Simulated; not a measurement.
# Magnetic orders of BaMn₂Bi₂

BaMn₂Bi₂, tetragonal, space group I4/mmm (No. 139), with a = 4.493 Å and c = 14.556 Å. Several collinear patterns were run to self-consistency, and a Heisenberg model was made from the exchange couplings of one of them. Level: PBE.

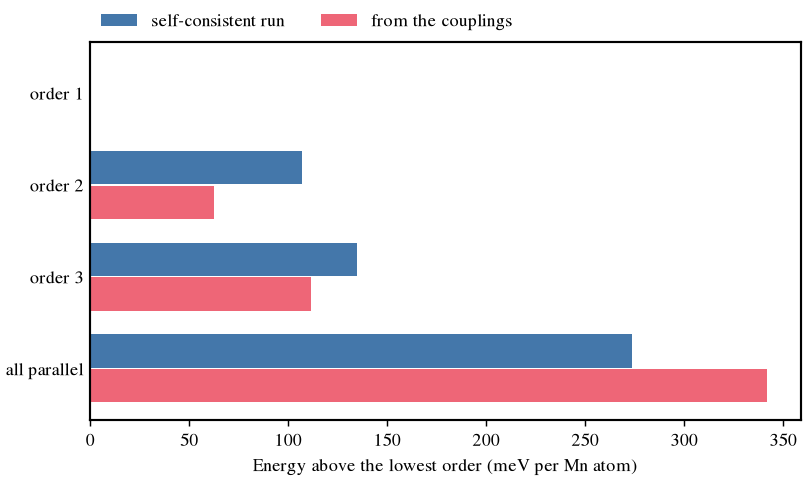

The table tells how many Mn neighbours at a given distance are antiparallel, for the strongest couplings that tell these orders apart (J in meV). Turning one neighbour from parallel to antiparallel adds 2J to the energy per atom. Other couplings, not listed, change the energies by up to 12.2 meV.

| order | of 4 at 3.18 Å (J = −39.7) | of 4 at 4.49 Å (J = −13.5) | of 2 at 7.28 Å (J = −6.08) | self-consistent (meV) | from couplings (meV) |
| --- | --- | --- | --- | --- | --- |
| order 1 | 4 | 0 | 2 | 0.00 | 0.00 |
| order 2 | 2 | 4 | 0 | 107.0 | 62.6 |
| order 3 | 2 | 2 | 1 | 134.8 | 112.0 |
| all parallel | 0 | 0 | 0 | 273.7 | 341.9 |

Of the four collinear orders, order 1 is lowest, 107.0 meV under order 2. The parallel order costs the most, 273.7 meV. Other patterns weren't tried. The couplings, taken from small rotations in the lowest state, give these energies only roughly: they are off by up to 68.2 meV. The measured Néel temperature is about 390 K (arXiv:2004.11438). The cell is a computed one from the Materials Project, not a measured one.

What the underlying runs cost (PBE, spin-polarised, BaMn2Bi2, cutoff 420 eV), all on 4 threads of Arm Neoverse V2, shared host:

| run | atoms | k-mesh | runs | wall time |
| --- | --- | --- | --- | --- |
| SCF | 5 | 10×10×10 | 2 | 21 to 36 s each |
| SCF | 10 | 10×10×5 | 1 | 52 s |
| SCF | 10 | 10×5×10 | 1 | 58 s |
| SCF, exchange couplings and bands, from a saved state | 5 | 10×10×10 | 1 | 33 min |

Each time is that of one step. Some steps read the files of earlier runs, which need not all be listed here.
